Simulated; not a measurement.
# Lattice vibrations of NbC along high-symmetry lines

Niobocarbide (NbC), cubic, space group Fm3̄m (No. 225); a = 4.486 Å. The phonons were computed with PBE by linear response on a 4 × 4 × 4 mesh of wavevectors. The density of states beside it is slightly smoothed.

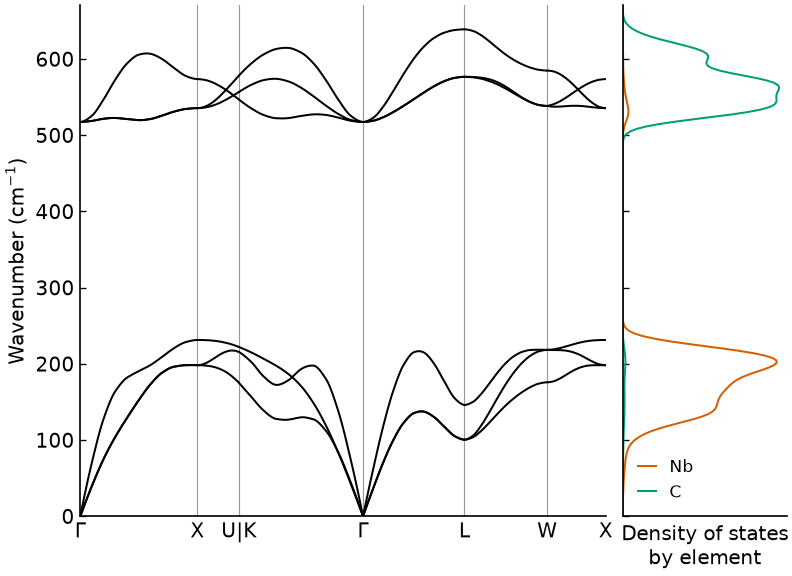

Six branches are drawn, three for each of the two atoms of the primitive cell. On the lines shown the spectrum ends at 639 cm⁻¹, at L. A gap from 231 to 517 cm⁻¹ parts the acoustic from the optical branches. Under the gap Nb carries nearly 100 % of the kinetic energy, over it C carries nearly 100 %. Half of the modes lie below 231 cm⁻¹. Along Γ–X, for example, the two lowest branches coincide: they are the transverse acoustic pair, which reaches 198 cm⁻¹ at X. At 300 K the thermal energy kT corresponds to 209 cm⁻¹; the harmonic heat capacity then reaches 75 % of the classical 3R per mole of atoms.

Run time: 3.9 min on 16 threads of Arm Neoverse V2, shared host (DFPT phonons and electron-phonon coupling, PBE, NbC, 2 atoms, k-mesh 12×12×12, cutoff 1006.8 eV, q-mesh 4×4×4).
